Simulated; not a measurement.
# ZnO: electron bands by PBEsol, LDA and PBE

Zincite (ZnO), hexagonal, space group P6₃mc (No. 186), with a = 3.249 Å and c = 5.206 Å. The same cell and path were run with PBEsol, LDA and PBE. Each set has its zero at its own valence-band top.

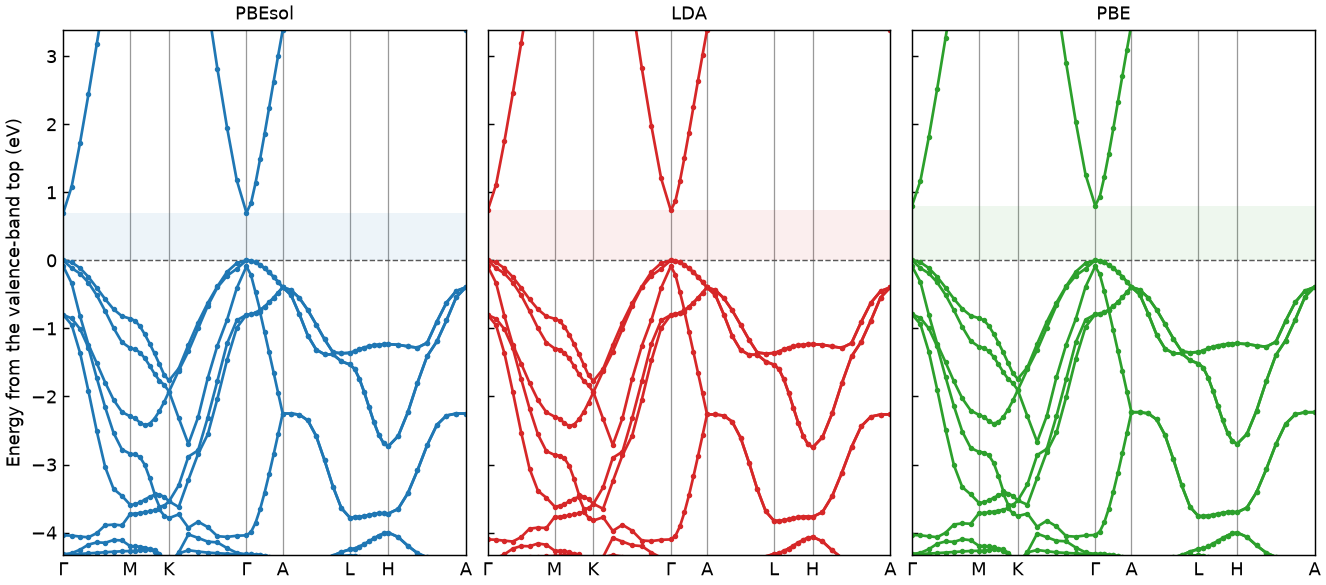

| functional | gap on the path (eV) | smallest vertical gap (eV) | valence top | conduction bottom |
| --- | --- | --- | --- | --- |
| PBEsol | 0.70 | 0.70 | Γ | Γ |
| LDA | 0.73 | 0.73 | Γ | Γ |
| PBE | 0.80 | 0.80 | Γ | Γ |

PBE gives the widest gap on this path, 0.80 eV, and PBEsol the narrowest, 0.70 eV: 0.10 eV apart. Both band edges stay at the same points.

Values given without a source come from calculations.

Run times and hardware (ZnO, 4 atoms, k-mesh 9×9×6, cutoff 420 eV), all on 4 threads of Arm Neoverse V2, shared host:

| run | level | dense mesh | wall time |
| --- | --- | --- | --- |
| relaxation of atoms | PBE | – | 6.2 s |
| SCF, dense-mesh levels and bands, from a saved state | PBE | 24×24×12 | 12 s |
| SCF | LDA | – | 1.5 s |
| SCF, dense-mesh levels and bands, from a saved state | LDA | 18×18×10 | 7.3 s |
| SCF | PBEsol | – | 1.5 s |
| SCF, dense-mesh levels and bands, from a saved state | PBEsol | 18×18×10 | 7.4 s |
